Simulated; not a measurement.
# Atoms in ZrO₂

ZrO₂ in the monoclinic space group P2₁/c; a = 5.085 Å, b = 5.181 Å, c = 5.241 Å and β = 99.5°. The picture shows the structure after relaxing cell and atoms with LDA.

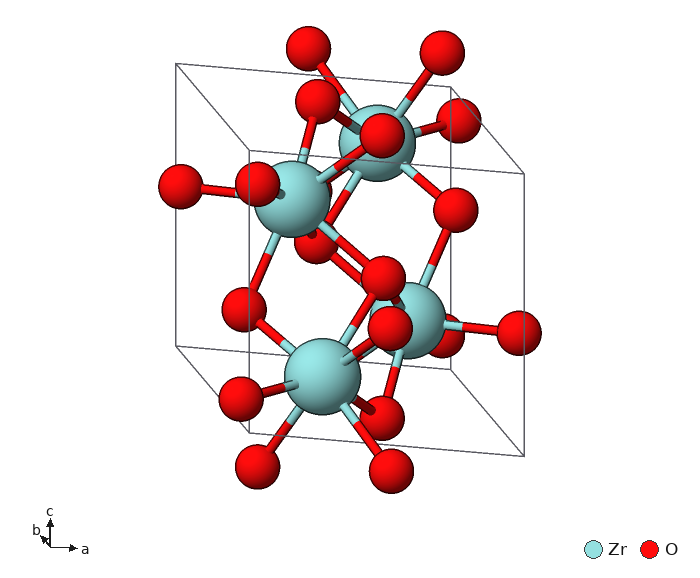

Thin lines mark the conventional cell. Atoms beyond the cell are drawn where they complete the neighbours of those inside.

Around each Zr lie seven O, 2.04–2.22 Å away. The bonds link all atoms into one three-dimensional net.

With 4 formula units in a cell of 136.2 Å³ the density is 6.01 g/cm³.

The run (cell relaxation, LDA, ZrO2, 12 atoms, k-mesh 6×6×6, cutoff 420 eV) took 86 s on 4 threads of Arm Neoverse V2, shared host.
